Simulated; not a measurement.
# Which axis? Three views of SrZn₂As₂

SrZn₂As₂, trigonal, space group P3̄m1 (No. 164), with a = 4.133 Å and c = 7.095 Å. This is the relaxed structure, by LDA.

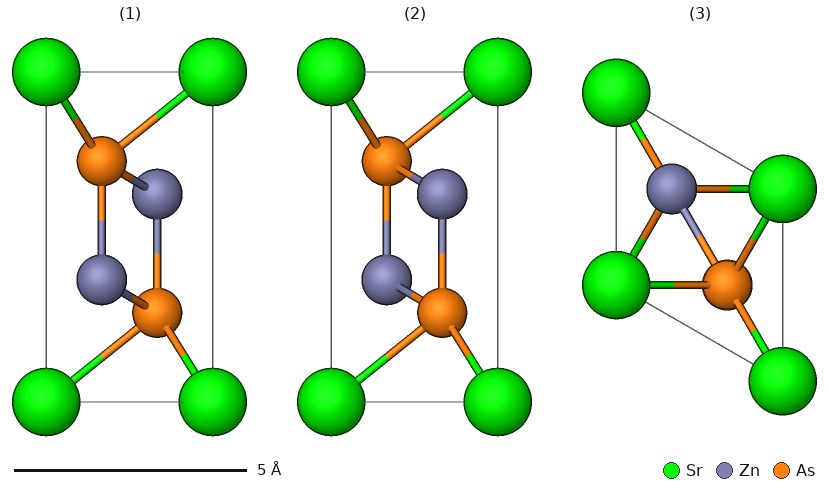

**Which panel looks down c?** Panel (3). Down c the outline of a hexagonal cell is a rhombus with angles of 60° and 120°, 4.13 Å on a side. The other two show rectangles of 3.58 by 7.09 Å, since a and b make an angle of 120° and so one of them is seen foreshortened.

Atoms that lie behind one another merge in such a view: the 12 balls drawn show at 8 places down a, 8 places down b and 6 places down c.

Cost of the run (cell relaxation, LDA, SrZn2As2, 5 atoms, k-mesh 9×9×4, cutoff 420 eV): 13 s of wall time on 8 threads of Arm Neoverse V2, shared host.
